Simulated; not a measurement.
# B3 (quartet): the correlation ladder at distance B1–B2 = 2.843 Å, 6-31G, part 2 of 2

Gaussian basis; 6-31G, core rule «outside noble gas», up to 3 orbitals frozen. Earlier steps stand in the parts before.

## Step 11: CASSCF and MRCISD+Q, 5 electrons in 5 orbitals

The input, in.yaml:

```yaml
crystal:
  periodic: [false, false, false]
  atoms:
    - {symbol: B, position_ang: [0.000000, 0.000000, 2.402500]}
    - {symbol: B, position_ang: [0.000000, 0.000000, -0.440500]}
    - {symbol: B, position_ang: [0.000000, 0.000000, -1.962000]}
basis:
  gaussian: {orbitals: 6-31G}
magnetization: {spin_polarized: false, initial_magnetization: 3}
correlation: {method: fic_mrcisd_q, electrons: outside_noble_gas, active_space: {window: {electrons: 5, orbitals: 5}}}
```

Started as:

```console
dft run in.yaml --threads 1 --pin off --events-out ev --progress --plain --max-ram 2560MiB --backend cpu
```

Log, shortened:

```text
Functional definition: HF
  name "HF"
  cite "Fock, Z. Phys. 61, 126 (1930) doi:10.1007/BF01340294"
  parent pbe
[...]
378 factors; integrals over basis functions are off by at most 1.5e-4 eV
[...]
mean field -2004.06604690 eV, -73.6480688189 hartree, gradient 8.2e-6 eV, S^2 3.750000; 14 other end points of the search recorded, 0 dependent functions left out
reference -2004.06604690 eV, -73.6480688189 hartree; 9, 6 occupied and 18, 21 virtual orbitals, 378 factors
state -2005.31305200 eV, -73.6938954108 hartree
contracted CI cycle   1: correlation 0.00000000 eV, 0.0000000000 hartree, residual 1.01e1 eV
contracted CI cycle   2: correlation -2.77651055 eV, -0.1020348807 hartree, residual 2.35e0 eV
contracted CI cycle   3: correlation -2.95675762 eV, -0.1086588383 hartree, residual 8.60e-1 eV
contracted CI cycle   4: correlation -2.97762156 eV, -0.1094255741 hartree, residual 2.45e-1 eV
[...]
contracted CI cycle   8: correlation -3.48223420 eV, -0.1279697465 hartree, residual 8.57e-3 eV
contracted CI cycle   9: correlation -3.48223687 eV, -0.1279698446 hartree, residual 3.83e-3 eV
contracted CI cycle  10: correlation -3.48223741 eV, -0.1279698643 hartree, residual 1.76e-3 eV
contracted CI cycle  11: correlation -3.48223751 eV, -0.1279698683 hartree, residual 9.06e-4 eV
contracted CI cycle  12: correlation -3.48223754 eV, -0.1279698692 hartree, residual 4.24e-4 eV
state -2004.60164275 eV, -73.6677516032 hartree; corrected -2008.66256222 eV, -73.8169876412 hartree
state -2004.60164275 eV, -73.6677516032 hartree; corrected -2008.66256222 eV, -73.8169876412 hartree
the orbitals are reached from a further start. From the first start the search ends at -2005.31303098 eV, -73.6938946386 hartree
WARN: the results are in doubt because another end's mean lies 0.711 eV lower, and its corrected mean 0.030 eV higher
Total energy: -2008.66256222 eV, -73.8169876412 hartree
In doubt: another end's mean lies 0.711 eV lower, and its corrected mean 0.030 eV higher
```

Run time: 2.2 s. Hardware: 1 thread of AMD EPYC 7R13, shared host.

From the report: 8 determinants; active occupations 1.93, 1.00, 1.00, 1.00, 0.07. The program marks this result as in doubt; its last lines say why.

## Step 12: CASSCF and NEVPT2, 5 electrons in 5 orbitals

in.yaml, as its differences from that of step 11:

```diff
@@ -9,2 +9,2 @@
 magnetization: {spin_polarized: false, initial_magnetization: 3}
-correlation: {method: fic_mrcisd_q, electrons: outside_noble_gas, active_space: {window: {electrons: 5, orbitals: 5}}}
+correlation: {method: sc_nevpt2, electrons: outside_noble_gas, active_space: {window: {electrons: 5, orbitals: 5}}}
```

Same command.

Log, shortened:

```text
Functional definition: HF
  name "HF"
  cite "Fock, Z. Phys. 61, 126 (1930) doi:10.1007/BF01340294"
  parent pbe
[...]
378 factors; integrals over basis functions are off by at most 1.5e-4 eV
[...]
mean field -2004.06604690 eV, -73.6480688189 hartree, gradient 8.2e-6 eV, S^2 3.750000; 14 other end points of the search recorded, 0 dependent functions left out
reference -2004.06604690 eV, -73.6480688189 hartree; 9, 6 occupied and 18, 21 virtual orbitals, 378 factors
state -2005.31305200 eV, -73.6938954108 hartree
state -2005.31305200 eV, -73.6938954108 hartree; corrected -2007.41850670 eV, -73.7712694441 hartree
state -2004.60164275 eV, -73.6677516032 hartree
state -2004.60164275 eV, -73.6677516032 hartree; corrected -2007.06293129 eV, -73.7582022888 hartree
state -2005.31305200 eV, -73.6938954108 hartree; corrected -2007.41850670 eV, -73.7712694441 hartree
Total energy: -2007.41850670 eV, -73.7712694441 hartree
```

Wall time 1.4 s (1 thread of AMD EPYC 7R13, shared host).

From the report: 11 determinants; active occupations 1.74, 1.00, 1.00, 1.00, 0.26.

## Step 13: CASSCF and MRCISD+Q, 9 electrons in 12 orbitals

in.yaml, as its differences from that of step 12:

```diff
@@ -9,2 +9,2 @@
 magnetization: {spin_polarized: false, initial_magnetization: 3}
-correlation: {method: sc_nevpt2, electrons: outside_noble_gas, active_space: {window: {electrons: 5, orbitals: 5}}}
+correlation: {method: fic_mrcisd_q, electrons: outside_noble_gas, active_space: {window: {electrons: 9, orbitals: 12}, shells: [{species: B, l: s, shell: 2}, {species: B, l: p, shell: 2}]}}
```

Started as:

```console
dft run in.yaml --threads 2 --pin off --events-out ev --progress --plain --max-ram 15360MiB --backend cuda --devices 0, --max-vram 18GiB
```

Log, shortened:

```text
Functional definition: HF
  name "HF"
  cite "Fock, Z. Phys. 61, 126 (1930) doi:10.1007/BF01340294"
  parent pbe
[...]
599 factors; integrals over basis functions are off by at most 7.7e-8 eV
[...]
mean field -2004.06609669 eV, -73.6480706485 hartree, gradient 8.2e-6 eV, S^2 3.750000; 14 other end points of the search recorded, 0 dependent functions left out
reference -2004.06609669 eV, -73.6480706485 hartree; 9, 6 occupied and 18, 21 virtual orbitals, 599 factors
state -2007.76153334 eV, -73.7838754406 hartree
contracted CI cycle   1: correlation 0.00000000 eV, 0.0000000000 hartree, residual 5.97e0 eV
contracted CI cycle   2: correlation -0.84946353 eV, -0.0312172090 hartree, residual 1.31e0 eV
contracted CI cycle   3: correlation -0.88585409 eV, -0.0325545375 hartree, residual 2.72e-1 eV
contracted CI cycle   4: correlation -0.88743946 eV, -0.0326127986 hartree, residual 5.89e-2 eV
contracted CI cycle   5: correlation -0.88750780 eV, -0.0326153100 hartree, residual 1.40e-2 eV
contracted CI cycle   6: correlation -0.88751158 eV, -0.0326154491 hartree, residual 3.22e-3 eV
contracted CI cycle   7: correlation -0.88751179 eV, -0.0326154567 hartree, residual 7.49e-4 eV
state -2007.76153334 eV, -73.7838754406 hartree; corrected -2008.67016454 eV, -73.8172670212 hartree
Total energy: -2008.67016454 eV, -73.8172670212 hartree
Checks for a lower state left out: starts, orbital_swaps
```

It took 14 s on 1 × H100 (card shared with other runs) with 2 threads of AMD EPYC 7R13, shared host; peak host memory 1.2 GiB.

From the report: 50,820 determinants; active occupations 1.96, 1.89, 1.76, 1.00, 0.98, 0.98, 0.23, 0.06, 0.06, 0.04, 0.04, 0.02.

## Step 14: CASSCF and NEVPT2, 9 electrons in 12 orbitals

The input, in.yaml:

```yaml
crystal:
  periodic: [false, false, false]
  atoms:
    - {symbol: B, position_ang: [0.000000, 0.000000, 2.402500]}
    - {symbol: B, position_ang: [0.000000, 0.000000, -0.440500]}
    - {symbol: B, position_ang: [0.000000, 0.000000, -1.962000]}
basis:
  gaussian: {orbitals: 6-31G}
magnetization: {spin_polarized: false, initial_magnetization: 3}
correlation: {method: sc_nevpt2, electrons: outside_noble_gas, active_space: {window: {electrons: 9, orbitals: 12}, shells: [{species: B, l: s, shell: 2}, {species: B, l: p, shell: 2}]}}
```

The command is unchanged.

Log, shortened:

```text
Functional definition: HF
  name "HF"
  cite "Fock, Z. Phys. 61, 126 (1930) doi:10.1007/BF01340294"
  parent pbe
[...]
599 factors; integrals over basis functions are off by at most 7.7e-8 eV
[...]
mean field -2004.06609669 eV, -73.6480706485 hartree, gradient 8.2e-6 eV, S^2 3.750000; 14 other end points of the search recorded, 0 dependent functions left out
reference -2004.06609669 eV, -73.6480706485 hartree; 9, 6 occupied and 18, 21 virtual orbitals, 599 factors
state -2007.76153334 eV, -73.7838754406 hartree
state -2007.76153334 eV, -73.7838754406 hartree; corrected -2008.39177131 eV, -73.8070362587 hartree
Total energy: -2008.39177131 eV, -73.8070362587 hartree
Checks for a lower state left out: starts, orbital_swaps
```

It took 7 s on 1 × H100 (card shared with other runs) with 2 threads of AMD EPYC 7R13, shared host; peak host memory 0.78 GiB.

From the report: 50,820 determinants; active occupations 1.96, 1.89, 1.76, 1.00, 0.98, 0.98, 0.23, 0.06, 0.06, 0.04, 0.04, 0.02.

## Step 15: Full CI

The input, in.yaml:

```yaml
crystal:
  periodic: [false, false, false]
  atoms:
    - {symbol: B, position_ang: [0.000000, 0.000000, 2.402500]}
    - {symbol: B, position_ang: [0.000000, 0.000000, -0.440500]}
    - {symbol: B, position_ang: [0.000000, 0.000000, -1.962000]}
basis:
  gaussian: {orbitals: 6-31G}
magnetization: {spin_polarized: false, initial_magnetization: 3}
correlation: {method: fci, electrons: outside_noble_gas}
```

Same command.

Log, shortened:

```text
Functional definition: HF
  name "HF"
  cite "Fock, Z. Phys. 61, 126 (1930) doi:10.1007/BF01340294"
  parent pbe
[...]
599 factors; integrals over basis functions are off by at most 7.7e-8 eV
[...]
mean field -2004.06609669 eV, -73.6480706485 hartree, gradient 8.2e-6 eV, S^2 3.750000; 14 other end points of the search recorded, 0 dependent functions left out
[...]
determinant -2004.06609669 eV, -73.6480706485 hartree, with singles and doubles -2008.43786045 eV, -73.8087300034 hartree
determinant -2002.60563066 eV, -73.5943995119 hartree, with singles and doubles -2006.03032568 eV, -73.7202547327 hartree
determinant -2002.55542854 eV, -73.5925546181 hartree, with singles and doubles -2006.30872685 eV, -73.7304857868 hartree
determinant -2002.40122023 eV, -73.5868875672 hartree, with singles and doubles -2006.45252931 eV, -73.7357704299 hartree
determinant -2001.63630564 eV, -73.5587774745 hartree, with singles and doubles -2006.14284315 eV, -73.7243896735 hartree
unrestricted determinant -2004.90410261 eV, -73.6788667980 hartree, S^2 4.4570
3 core orbitals not correlated: weight in the atoms' cores, before any rotation towards them, 1.000 or more for the frozen orbitals, at most 0.000 for the correlated occupied ones
reference -2004.06609669 eV, -73.6480706485 hartree; 6, 3 occupied and 18, 21 virtual orbitals, 599 factors
state -2008.68466889 eV, -73.8178000462 hartree
Total energy: -2008.68466889 eV, -73.8178000462 hartree
```

Run time: 35 s. Hardware: 1 × H100 (card shared with other runs) with 2 threads of AMD EPYC 7R13, shared host; peak host memory 1.3 GiB.

From the report: 68,185,200 determinants, symmetry A2.

## Step 16: Natural occupations

Natural occupations of the FCI state about the gap (report; correlated orbitals 1 to 10): 1.955, 1.883, 1.765, 0.994, 0.975, 0.975, 0.212, 0.057, 0.057, 0.038. The count of effectively unpaired electrons, Σ n²(2 − n)², is 3.41; a single determinant of this spin has 3.

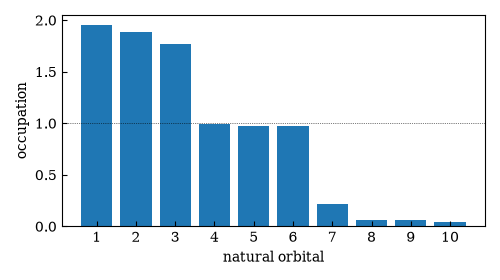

Natural occupations of the FCI state.

## Step 17: The ladder

The yardstick is full CI for this spin, exact in this basis with these frozen cores. Rows without a time are mean-field rows or come out of runs for another level: lower rungs of the coupled-cluster runs, CASSCF and MRCISD of the multireference runs, or the Hartree-Fock search.

Differences are taken before rounding.

```
          method  energy from the lowest ROHF (kcal/mol)  from FCI (kcal/mol)        time
             ROHF                                   0.00              +106.51            
             UHF                                 -19.32               +87.18            
            RMP2                                 -68.90               +37.60            
            UMP2                                 -69.59               +36.91            
            CISD                                 -90.94               +15.57       2.8 s
           RCCSD                                -100.80                +5.71            
           UCCSD                                -100.70                +5.81            
        RCCSD(T)                                -104.76                +1.74       3.5 s
        UCCSD(T)                                -103.92                +2.59       5.5 s
         BCCD(T)                                -104.64                +1.86       6.6 s
          RCCSDT                                -106.02                +0.49            
          UCCSDT                                -106.10                +0.41            
       RCCSDT(Q)                                -106.41                +0.10        12 s
       UCCSDT(Q)                                -106.49                +0.01        11 s
         RCCSDTQ                                -106.47                +0.04  28 s (GPU)
         UCCSDTQ                                -106.48                +0.03  37 s (GPU)
     CASSCF pair                                 -28.76               +77.75            
     NEVPT2 pair                                 -77.31               +29.20       1.4 s
  CASSCF valence                                 -85.22               +21.29            
  NEVPT2 valence                                 -99.75                +6.75   7 s (GPU)
  MRCISD valence                                -105.69                +0.82            
MRCISD+Q valence                                -106.17                +0.33  14 s (GPU)
             FCI                                -106.51                    0  35 s (GPU)
```

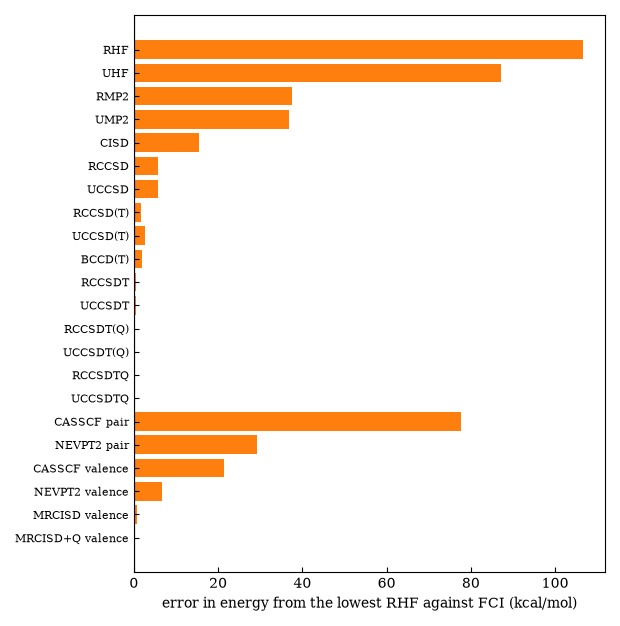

Error of each method against FCI.

Some runs used a GPU and others CPU threads alone; cost is compared among the CPU runs only.

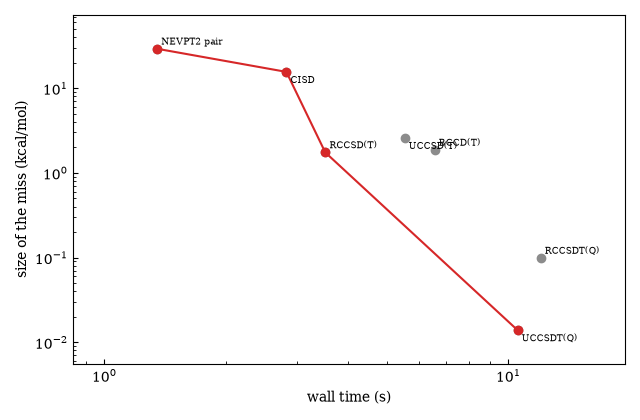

Miss against cost. Red marks the levels that no quicker level drawn beats. Times are from a shared host.

Not comparable, so not listed: CASSCF and MRCISD+Q, 5 electrons in 5 orbitals (they don't share determinant, frozen orbitals or solution with the rows shown, or repeat one).

## Step 18: Outcome

This closing draws on all 2 parts.

| quantity | value |
| --- | --- |
| FCI from the ROHF energy | -4.6186 eV |
| RMP2 from FCI | +37.60 kcal/mol |
| UMP2 from FCI | +36.91 kcal/mol |
| RCCSD from FCI | +5.71 kcal/mol |
| RCCSD(T) from FCI | +1.74 kcal/mol |
| UCCSD(T) from FCI | +2.59 kcal/mol |
| RCCSDT(Q) from FCI | +0.10 kcal/mol |
| UCCSDT(Q) from FCI | +0.01 kcal/mol |
| NEVPT2 pair from FCI | +29.20 kcal/mol |
| NEVPT2 valence from FCI | +6.75 kcal/mol |
| MRCISD+Q valence from FCI | +0.33 kcal/mol |
| levels within 1 kcal/mol (43 meV) | RCCSDT, UCCSDT, RCCSDT(Q), UCCSDT(Q), RCCSDTQ, UCCSDTQ, MRCISD valence, MRCISD+Q valence |
| T1 diagnostic | 0.043 |
| effectively unpaired electrons | 3.41 |

**Reading.** RCCSD(T) lands +1.74 kcal/mol from the yardstick (1.6 % of the correlation energy). CCSD(T) misses by +1.74 kcal/mol on the restricted determinant and by +2.59 kcal/mol on the unrestricted one; the two need not hold the same state or core. The occupations show static correlation (3.41 effectively unpaired electrons where one determinant has 3). Of the multireference levels listed MRCISD+Q valence comes nearest in total energy (+0.33 kcal/mol), which doesn't show that its space is the better one. These misses are within one basis, not against nature; the frozen cores of restricted and unrestricted runs differ, which can shift their rows.

Levels on UHF freeze UHF's core orbitals, full CI those of ROHF, so the U rows can settle a little off it for that reason alone.

With open shells the CI space here admits some higher excitations, so it is larger than plain CISD.

For cost: UCCSDT(Q) gets within 0.01 kcal/mol in 11 s; the quickest level in the cost chart, NEVPT2 pair, takes 1.4 s and misses by 29.20 kcal/mol.
